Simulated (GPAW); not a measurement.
# XANES of Na₂MoO₄ at the Mo L₃ edge

Na₂MoO₄ (space group Fd3̄m, No. 227), with a = 9.109 Å. The absorbing Mo atom has four O at 1.77 Å as nearest neighbours. The Mo L₃ edge was computed with LDA in GPAW, from dipole transitions into the empty bands. One of the 14 atoms of the repeated cell carries a full core hole. The lines are broadened by a Gaussian of 1.78 eV full width that widens to 3.5 eV at 25 eV.

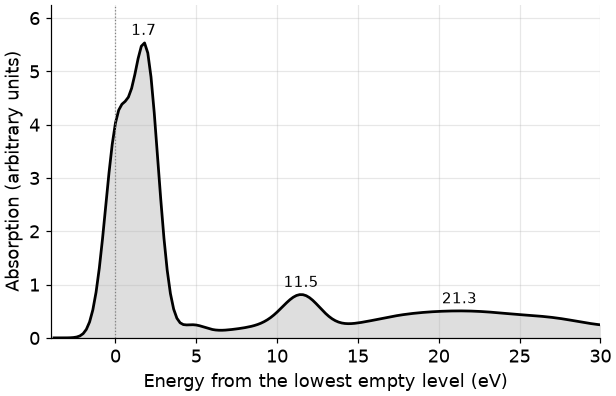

The curve peaks 1.7 eV above the lowest empty level, with others at 11.5 eV and 21.3 eV. Only the L₃ part is shown: the L₂ edge isn't added. The cell is small for a core hole: its images are 6.4 Å away. Part of the fall towards the end of the range may be lost weight, since the method's partial waves grow incomplete there.

Run times and hardware (GPAW, LDA, Na2MoO4, 14 atoms, cutoff 500 eV), all on 4 MPI ranks of Intel Xeon Platinum 8488C (Sapphire Rapids), shared host:

| run | k-mesh | spectrum's k-mesh | empty bands | core hole | wall time |
| --- | --- | --- | --- | --- | --- |
| SCF | 5×5×5 | – | – | – | 30 s |
| core-level spectrum | 4×4×4 | 4×4×4 | 125 | FCH | 48 s |
